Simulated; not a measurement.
# Monolayer PdCl2: simulated STM

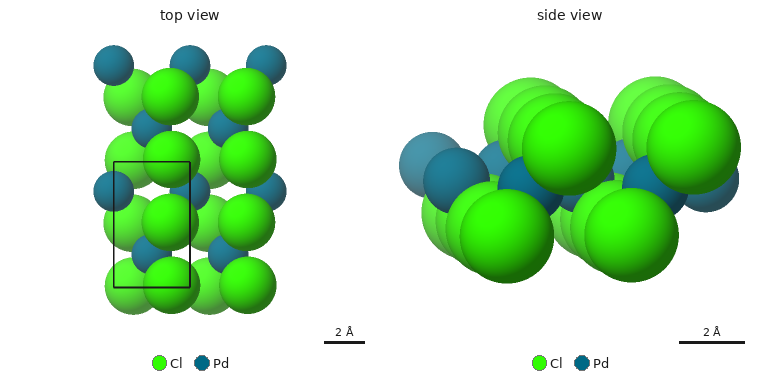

The relaxed structure from above and from the side.

The calculation used DFT PBE+D3(BJ), scalar-relativistic, plane waves, PAW. Cutoff 420 eV, 22 × 14 k-points, Gaussian smearing 0.05 eV, dipole correction. No spin polarisation.

Model: Tersoff–Hamann, s-wave tip, no tip–sample forces. Zero bias is put in the middle of the gap by convention. Bias windows are sharp sums over the levels of the k mesh.

```xyz
6
Lattice="3.9020 0.0000 0.0000 0.0000 6.4367 0.0000 0.0000 0.0000 19.7204" Properties=species:S:1:pos:R:3 pbc="T T T"
Cl    1.0085    0.0757    8.5000
Cl    0.9425    3.2940    8.5000
Pd    3.9020    4.9235    9.8602
Pd    1.9510    1.7051    9.8602
Cl    2.9595    0.1162   11.2204
Cl    2.8935    3.3346   11.2204
```

## 1. Approach curves

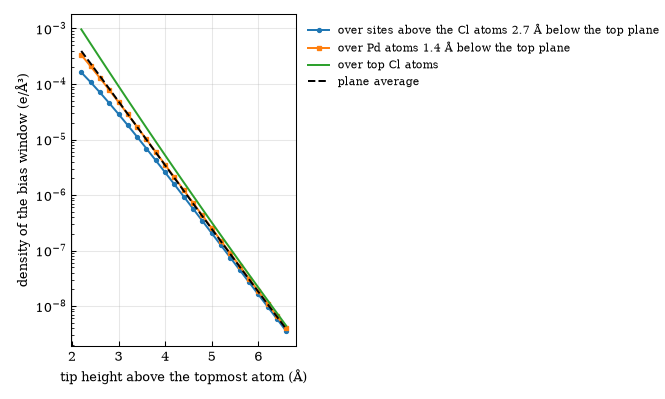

Approach curves over this surface at a sample bias of +1.70 V.

**How fast does the current decay, and what apparent barrier height does that imply?**

Near 4 Å the plane average falls as exp(−2.65 z/Å), a factor of 14 per ångström, which gives an apparent barrier of 6.7 eV (0.952 eV Å² times the slope squared). The vacuum level lies 5.91 eV above zero bias. The upper edge of the window lies 4.21 eV under it. The apparent barrier is well above 4.21 eV. At 4 Å the 0.60 eV of states nearest the upper edge carry 10 % of the density. The value exceeds even the 5.45 eV between the vacuum level and the deepest states of the window, so their depth alone doesn't explain it. States away from the zone centre decay faster, since their momentum along the surface adds to the barrier, and that may account for the rest.

## 2. Barrier map

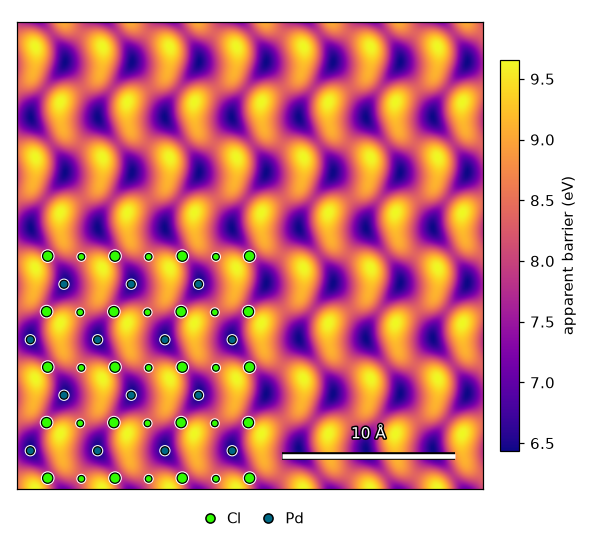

Map of the apparent barrier height, 0.952 eV Å² × (d ln I/dz)², 4.2 Å above this surface at −0.75 V; lighter colours are higher.

**Where is the apparent barrier highest and lowest, and over what range?**

It is highest, 9.7 eV, over points 1.1 Å to the side of the top Cl atoms, and lowest, 6.4 eV, over the Pd atoms 1.4 Å below the top plane. The vacuum level lies 5.91 eV above zero bias, 6.38 eV above the highest filled states. The high values lie on or round the bright spots: there the density falls fastest, as the corrugation dies out with height.

## 3. Bias series

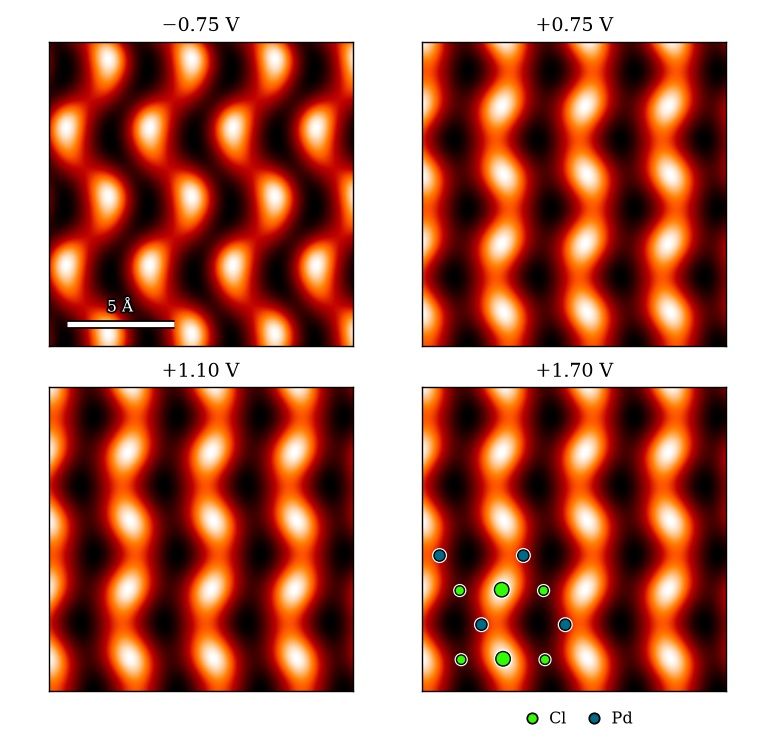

Constant-height images of this surface at 4 sample biases, each on its own colour scale; the last has the atoms seen from above drawn over one corner (deeper ones smaller).

**How do the images change with bias?**

```csv
bias,height (Å),bright/dark,brightest over
−0.75 V,4.0,3,points 1.4 Å to the side of the top Cl atoms
+0.75 V,4.0,1.8,top Cl atoms
+1.10 V,4.0,2.8,top Cl atoms
+1.70 V,4.0,2.7,top Cl atoms
```

On its k mesh the sheet has a gap of 0.93 eV, inside which this model gives no current; semilocal functionals usually make such gaps too small.

Cost: 3 timed runs behind this (inputs of 6 atoms) took 71 s to 7.4 min of wall time each, on one thread of Arm Neoverse N1. Of these: PBE+D3(BJ) relaxation, 71 s. Launch command: `dft run input.yaml --threads 1 --pin off --max-ram 2211MiB --backend cpu --events-out ev --progress --plain --runs-dir out`. The hosts were shared, and the program was a development build.
